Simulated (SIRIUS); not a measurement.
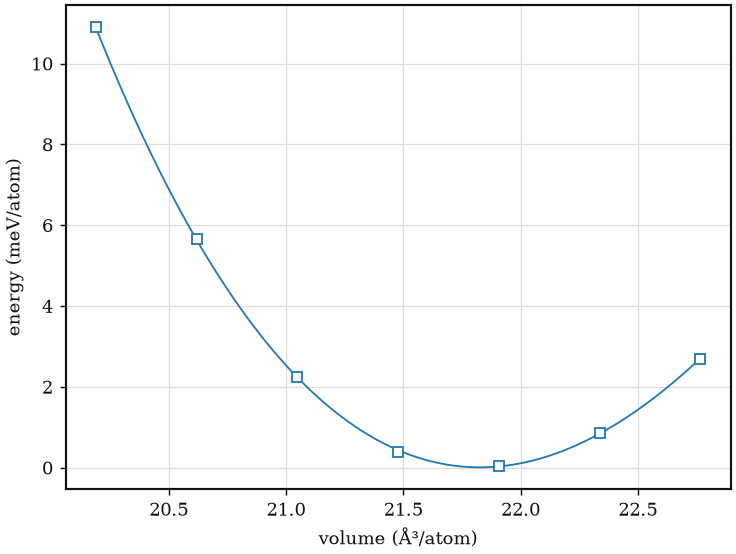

The figure shows the energy against volume for NaCl, space group Pm-3m (No. 221).

Starting cell:
```
Cl Na
1.0
     3.50219    0.00000    0.00000
     0.00000    3.50219    0.00000
     0.00000    0.00000    3.50219
Cl Na
1 1
Direct
  0.50000 0.50000 0.50000
  0.00000 0.00000 0.00000
```

How it was computed, with SIRIUS 7.12.0: all-electron LAPW DFT, collinear spins; energies at scaled volumes of the given cell, shape and fractions fixed, counted from the fit's minimum, third-order Birch-Murnaghan fit. Level: BP86, collinear spin.

k mesh 8×8×8; occupations Fermi–Dirac; smearing width 0.1 eV; potentials all electron FP LAPW; program settings basis apw+lo standard, gk cutoff 3.41 1/bohr, pw cutoff 20 1/bohr.

What equilibrium volume and bulk modulus follow from the curve?

Answer. A third-order Birch–Murnaghan fit gives V0 = 21.83 Å³/atom, B0 = 23.6 GPa and B′ = 6.2.

Run time: the BP86 equation of state behind this (2 atoms in its input) took 5.3 min of wall time on one thread of Arm Neoverse V1. The host was shared with other jobs.
